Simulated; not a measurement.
# Charge state 0 of Zn_i (6-fold void) in ZnO (P6_3mc), part 2 of 2

Aim: the structure, spin and electronic states of Zn_i (6-fold void) in ZnO (P6_3mc) with charge 0. The model is a cell of 72 host atoms with 1 Zn put in.

Plane-wave PAW DFT, r2SCAN; relaxation and single points of a defect supercell.

So far: Starting point; Relaxing the atoms, r2SCAN.

## (2) Relaxing the atoms, r2SCAN (continued)

Level of this step: plane-wave PAW DFT, r2SCAN; relaxation of all atoms of a defect supercell; PAW set soft_1.

The steps of the relaxation:

```tsv
step	energy less that of the first step (eV)	largest force component (eV/Å)
1	0.0000	3.9957
2	-1.6937	2.1626
3	-2.8332	0.1583
4	-2.8448	0.1058
5	-2.8475	0.0408
6	-2.8464	0.0354
7	-2.8480	0.0216
8	-2.8483	0.0072
```

Relaxation step 6 was tried and not accepted.

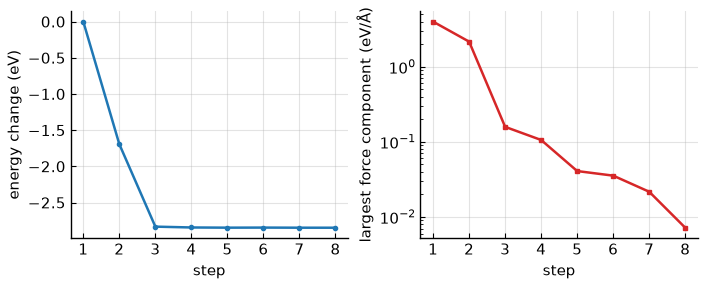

Energy and largest force along the relaxation.

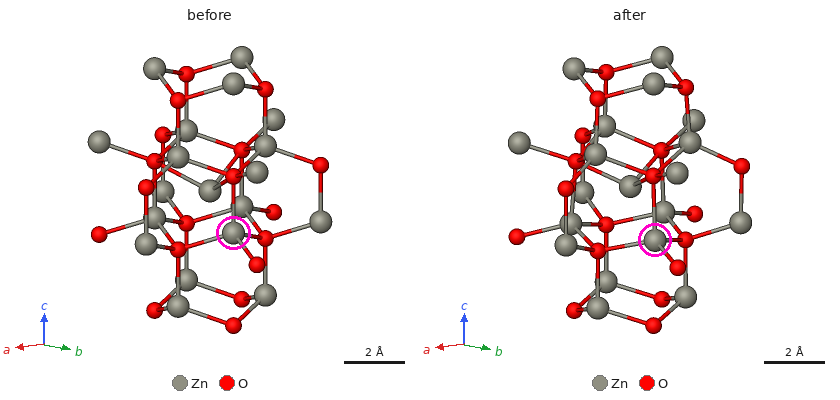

Before and after: the atoms that start within 5 Å of the centre. Zn66, which moves most, is ringed if it is among them.

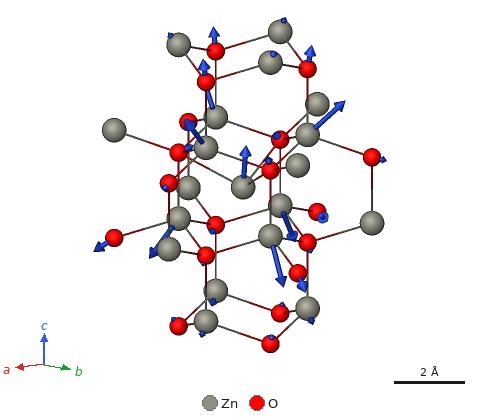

Displacements in the relaxation from the typed sites near the centre, exaggerated, the mean shift taken out; the longest in the cell stands for 0.24 Å.

The atoms that moved most (Å, from the sites as typed, ahead of the random displacement, the mean shift of all atoms taken out):

```tsv
atom	dx	dy	dz	length
Zn66	-0.001	0.133	-0.198	0.238
Zn34	-0.102	-0.066	-0.193	0.228
Zn41	-0.141	0.084	0.158	0.227
Zn58	0.108	-0.069	-0.185	0.225
Zn65	0.131	0.078	0.157	0.219
Zn33	-0.002	-0.147	0.152	0.212
Zn73	-0.007	0.014	0.183	0.183
O55	0.006	0.083	-0.055	0.100
```

The largest force component ends at 0.0072 eV/Å, within the tolerance of 0.02 eV/Å. The energy fell by 2.85 eV, counted from the randomly displaced start.

Neighbours of Zn73 at the end:

```tsv
atom	distance (Å)
O68	2.005
O36	2.011
O60	2.013
Zn66	2.413
Zn34	2.413
Zn58	2.424
Zn65	2.571
Zn41	2.571
Zn33	2.576
O47	2.604
O71	2.613
```

## (3) Levels and charges at this geometry

Defect states can disperse in a cell of this size, so the energy is taken again at a 2×2×2 shifted mesh, on the relaxed structure. This run also reports how far each state near the gap is spread.

The sampling is now a 2×2×2 shifted mesh.

Contents of q0.point/input.yaml:

```yaml
crystal:
  checkpoint: "../q0.relax.run"
  host: checkpoint
basis:
  ecutwfc: 500
  xc_grid: 2
hamiltonian:
  xc: r2scan
  pseudopotentials: { kind: paw, paw: { folder: soft_1 } }
kpoints:
  mp_grid: { grid: [2, 2, 2], shift: [0.5, 0.5, 0.5] }
scf:
  occupations: { method: fermi_dirac, width: 0.01 }
  max_iter: 60
output:
  forces: true
  eigenvalues: true
  charged_corrections:
    epsilon: [5.3, 5.3, 5.34]
    static_epsilon: [10.07, 10.07, 10.93]
    defect_position: [0.666667, 0.666667, 0.095078]
  eigenstates: { localisation: true }
  populations: true
  band_densities: [{ bands: [v1, v1] }, { bands: [c1, c1] }]
  write_density: true
  write_potential: true
  volumetric_format: npy
  elf: true
checkpoint:
  read: "../q0.relax.run"
  write: "../q0.point.run"
  compress: false
  write_wavefunctions: false
  write_every: 100000
```

Run with:

```bash
> dft run input.yaml --threads 4 --pin off --max-ram 15073MiB --backend cpu --events-out ev --progress --plain --runs-dir out
```

Numbers of over 12 decimals in the logs are rounded to 6 here.

Output:

```text
[...]
crystal.checkpoint: the structure is that of <dir>, a `relax` run, at its step 8: its result, under r2scan at a charge of 0 e; 73 atoms read, 0 with a starting moment; crystal.structure_sha256 for this input is
[...]
Crystal: 73 atoms, lattice volume = 850.248 Å³
Basis set: ecut = 500 eV, 21561 PW (Γ), exchange–correlation on 144×144×160 points (8 copies of the dense FFT grid, shifted against one another)
Bands: 403, of which v1, the nominal top of the filled ones, is band 330 counted from 1 (329 counted from 0)
Symmetry: 1 space group operations
[...]
k-points: 4 of 8 (time reversal used)
[...]
Stability of the state it starts from, as read at its close in the unpolarized treatment: not read negative (Ritz values of 1 − χ₀K, real part plus size of imaginary part, from 1.0 to 1.4, by its mixing steps under no symmetry)
[...]
SCF iter   8: F=-143539.729782 eV  HF=-143539.729783 eV  |F-HF|=4.80e-8  |Δ(HF+E_count)|=   3.11e-8  Δρ=3.46e-6  dr2=9.92e-8  dr2_τ=4.37e-9  ethr=1.52e-11  ⟨swp⟩=9.5  Hψ=11785  notcnv=0
SCF 1 converged in 8 iterations: F = -143539.729782 eV  dr2 = 9.92e-8
[...]
SCF converged after 8 iterations
Free energy (F): -143539.729782 eV
[...]
Internal energy: -143539.729782 eV  (E = F + TS)
E sigma→0 (E₀):  -143539.729782 eV
Fermi energy:    9.830053 eV
[...]
--- Forces (eV/Å), atoms counted from 1 ---
  atom   1  Zn    -0.02073742     0.00134562     0.02106800
  atom   2  Zn     0.01895365    -0.01203288     0.00793496
  [... 31 atoms left out ...]
  atom  34  Zn    -0.07321361    -0.06200264    -0.04671863
  [... 1 atom left out ...]
  atom  36  O      0.13132131     0.05981308    -0.09725408
  [... 2 atoms left out ...]
  atom  39  O     -0.00427659     0.15158306     0.11089842
  [... 7 atoms left out ...]
  atom  47  O      0.08581487    -0.06160172     0.09288986
  [... 10 atoms left out ...]
  atom  58  Zn     0.06861380    -0.03618383    -0.04397532
  [... 1 atom left out ...]
  atom  60  O     -0.10396761     0.05553048    -0.10077645
  [... 5 atoms left out ...]
  atom  66  Zn     0.02521022     0.07727178    -0.02844760
  [... 1 atom left out ...]
  atom  68  O      0.00908351    -0.14833794    -0.11538940
  [... 2 atoms left out ...]
  atom  71  O     -0.10796489    -0.06751456     0.08805906
  [... 1 atom left out ...]
  atom  73  Zn     0.01116967     0.00121814     0.04515805
  max |Σ_I F_I| component: 3.04e-3 eV/Å
--- Band table (eV) ---
[...]
[... further k-points left out ...]
--- Löwdin populations: 73 sites ---
  site symbol       q [e]
     0     Zn     10.5320
     1     Zn     10.5285
  [... 31 atoms left out ...]
    33     Zn     10.6046
  [... 1 atom left out ...]
    35      O      7.3106
  [... 2 atoms left out ...]
    38      O      7.3083
  [... 7 atoms left out ...]
    46      O      7.3067
  [... 10 atoms left out ...]
    57     Zn     10.6065
  [... 1 atom left out ...]
    59      O      7.3095
  [... 5 atoms left out ...]
    65     Zn     10.6045
  [... 1 atom left out ...]
    67      O      7.3112
  [... 2 atoms left out ...]
    70      O      7.3079
  [... 1 atom left out ...]
    72     Zn     10.7824
  spilling = 0.009282 (of n_electrons = 660.000000)
--- Band densities, each state counted as filled ---
  window                                       electrons  max residual (eV)  cut levels
  bands: [v1, v1]                               2.000000             2.2e-9           0
  bands: [c1, c1]                               2.000000             2.1e-4           0
```

The job ended after 3.1 min (4 threads of Arm Neoverse V2, shared host; peak memory 7.5 GiB).

In the SCF lines HF is the Harris–Foulkes energy and dr2 the Hartree energy of the density residual, in eV; the loop may stop once dr2 is under the threshold and the program's other checks hold. Hψ counts applications of the Hamiltonian.

Under r2SCAN at a 2×2×2 shifted mesh the largest force component on this structure is 0.15 eV/Å, so it isn't at rest in these settings.

States next to the filling edge at the first k-point, on the run's own zero (eigenstates.tsv). The participation number counts the atoms that a state is spread over, of 73; bands count from 0.

```tsv
spin	band	energy (eV)	occupation	participation	largest share on	share
both	324	6.756	2.00	51.1	O16	0.04
both	325	6.768	2.00	52.1	O64	0.04
both	326	6.776	2.00	50.5	O48	0.05
both	327	6.907	2.00	52.8	O7	0.04
both	328	6.995	2.00	49.5	O8	0.04
both	329	9.453	2.00	42.8	Zn73	0.08
both	330	10.222	0.00	48.5	Zn73	0.07
both	331	10.599	0.00	60.3	Zn57	0.03
both	332	10.780	0.00	61.6	Zn33	0.03
both	333	11.320	0.00	56.6	Zn73	0.04
both	334	11.538	0.00	59.3	O48	0.03
```

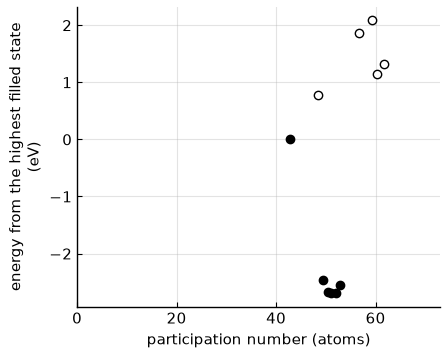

States next to the filling edge at the first k-point: energy against spread. Filled marks are occupied, open marks empty.

Under r2SCAN at the first k-point of a 2×2×2 shifted mesh, the highest filled state is spread over 43 of 73 atoms, and the lowest empty one, 0.77 eV above it, is spread over 49 of 73 atoms.

Valence electrons by atom (Löwdin), nearest atoms first, with the excess over far atoms of the same element, which can also hold differences between inequivalent host sites (the log counts sites from 0):

```tsv
atom	distance from the centre (Å)	electrons	excess
Zn73	0.18	10.782	0.251
O60	2.08	7.310	-0.012
O36	2.09	7.311	-0.011
O68	2.10	7.311	-0.010
Zn34	2.32	10.605	0.073
Zn58	2.32	10.606	0.075
Zn66	2.33	10.605	0.073
O71	2.50	7.308	-0.013
```

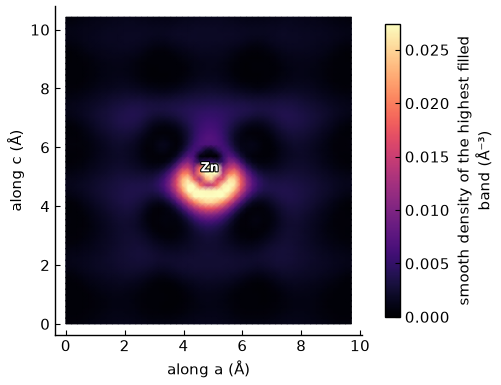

Smooth density of the highest filled band in the ac plane at fractional y = 0.667, through the centre, with atoms of Zn within 0.45 Å of it.

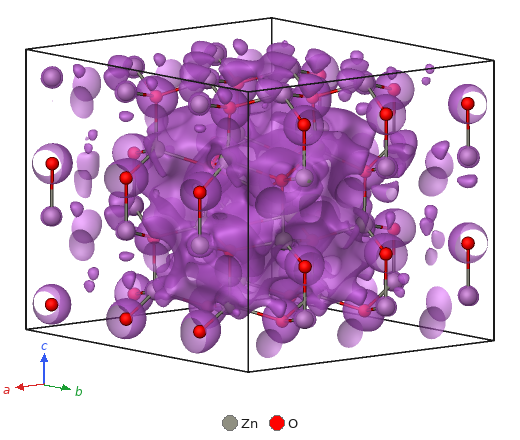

Surface of smooth density of the highest filled band = 0.0018 Å⁻³, which holds about 70 % of the integral of its size. Bonds to atoms that aren't drawn are left out.

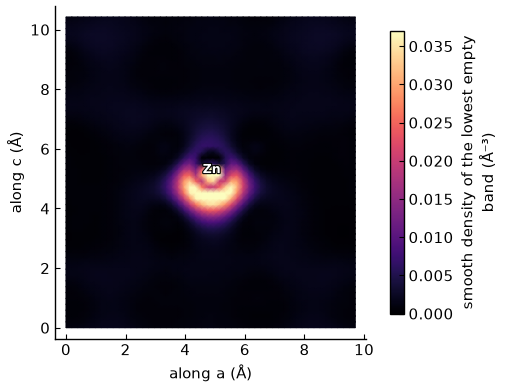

Smooth density of the lowest empty band in the ac plane at fractional y = 0.667, through the centre, with atoms of Zn within 0.45 Å of it.

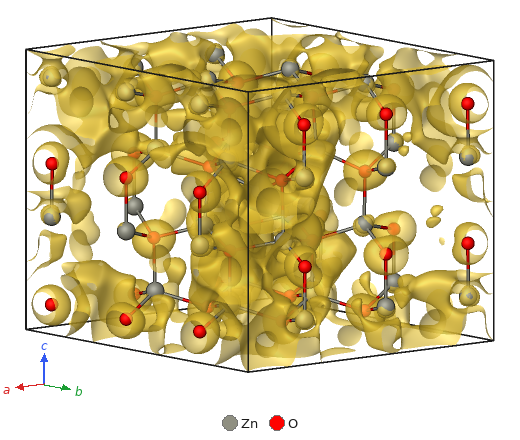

Surface of smooth density of the lowest empty band = 0.0019 Å⁻³, which holds about 70 % of the integral of its size. Bonds to atoms that aren't drawn are left out.

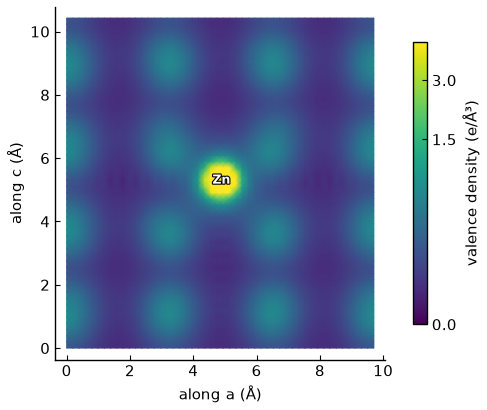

Valence density in the ac plane at fractional y = 0.667, through the centre, with atoms of Zn within 0.45 Å of it. It is the smooth field of the valence electrons, not physical close to the nuclei. The colour scale is stretched toward low values.

From the caveats of place-levels on the r2SCAN run of this state at a 2×2×2 shifted mesh, each cut to its opening words:

- charge 0: a band-filling correction moves a carrier to the host's band edge, which changes its energy by -0.833 eV
- charge 0: its alignment with the host at atomic sites is doubtful: the mean over the far sites moves by -0.0634 eV from their farther parts to their nearer, more than [...]
- charge 0: its displacements don't fall off away from the defect: farther atoms stand 0.037 Å off the host's places

## (4) Outcome

| Property | Result |
| --- | --- |
| charge | 0 |
| total moment | none, the run has no spin polarisation |
| energy gained in the first finished relaxation of this state as set up | 2.85 eV, from the start as set up |
| largest displacement from the places given at the start | 0.24 Å |
| neighbours of Zn73 | O 2.01, O 2.01, O 2.01, Zn 2.41, Zn 2.41, Zn 2.42 Å |
| highest filled state at the first k-point | spread over 43 of 73 atoms |
| lowest empty state at the first k-point | 0.77 eV above it, spread over 49 of 73 atoms |

**Reading.** At charge 0 the cell relaxes by 2.85 eV from its start (a figure that depends in part on that start) in its first finished relaxation; after the last one (r2SCAN) atoms stand up to 0.24 Å from the places given at the start; at the first k-point the highest filled state is spread over 43 of 73 atoms and the lowest empty one lies 0.77 eV above it. place-levels (r2SCAN) holds charge 0 at 0 μB (lowest) and 2 μB (0.91 eV over the lowest), and puts (+1/0) at 1.44 eV (with band filling) and (0/−1) at 2.21 eV (with band filling) above the valence top, with a gap of 1.23 eV. The energy fell by 2.848 eV from the randomly displaced start; against the sites as typed, Zn66 ends farthest off, by 0.24 Å, once the mean shift is taken out. Under r2SCAN at a 2×2×2 shifted mesh, the place-levels run that reads this state adds a band-filling term of -0.83 eV, which it does where it finds carriers beyond a band edge of the host. What this leaves open: r2SCAN makes the gap too small and tends to spread out bound carriers; force components of up to 0.15 eV/Å remain in a run at the final settings.

[Logs are printed without paths, hosts, clocks, repeated set-up lines and the standing remarks that a program may print on its own settings, such as how far it seeks lower states.]

[Hosts, paths, dates, database ids (printed as entryN), source tags and the programs' standing remarks are cut or masked in the printed files.]

[A defect's name tells the site on which it was built; relaxed atoms can leave that site.]

[For some hosts the program warned that the k-mesh of the response run may be too coarse for force constants and the static dielectric constant; such warnings are not shown here.]
